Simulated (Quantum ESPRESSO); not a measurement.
# Infrared spectrum of Se from first principles

Selenium (Se), trigonal, space group P3₁21 (No. 152), a = 3.940 Å and c = 5.120 Å. The modes were computed with LDA in Quantum ESPRESSO, at the computed lattice constants. Each line is drawn with a width of 4 cm⁻¹, chosen for the plot; the lines are those of transverse modes, and the longitudinal ones of polar modes lie higher.

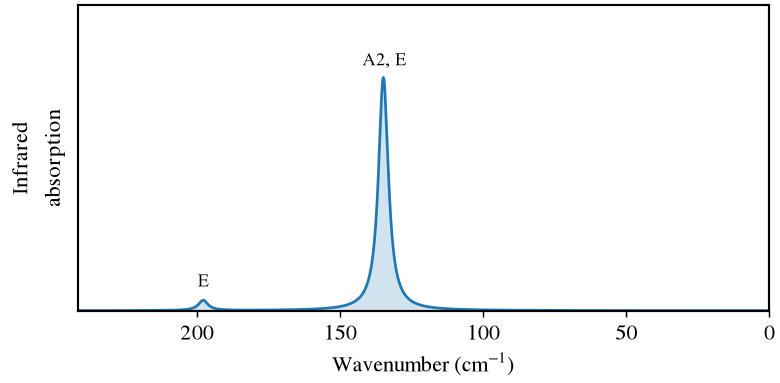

The primitive cell has three atoms, so there are 6 optical modes at the zone centre; they fall on four frequencies. The strongest infrared line is the E one at 135.0 cm⁻¹.

```
frequency (cm⁻¹)  modes  symmetry  infrared (strongest = 100)
           134.2      1        A2                          34
           135.0      2         E                         100
           175.3      1        A1                           0
           197.8      2         E                         5.7
```

Measured cost of this study's runs, whether or not they are used above (LDA, Se, 3 atoms, k-mesh 6×6×6, cutoff 40 Ry), on shared hosts:

| program | run | hardware | wall time |
| --- | --- | --- | --- |
| Quantum ESPRESSO's pw.x | SCF | 4 MPI ranks of Arm Neoverse V2 | 5.3 s |
| Quantum ESPRESSO's ph.x | phonons by linear response | 4 MPI ranks of Arm Neoverse V2 | 2.9 min |
| Quantum ESPRESSO's dynmat.x | zone-centre modes, IR and Raman | 1 thread of Arm Neoverse V2 | 0.47 s |

Each time is that of one step. Some steps read the files of earlier runs, which need not all be listed here.

[This study's Quantum ESPRESSO runs used version 7.5.]
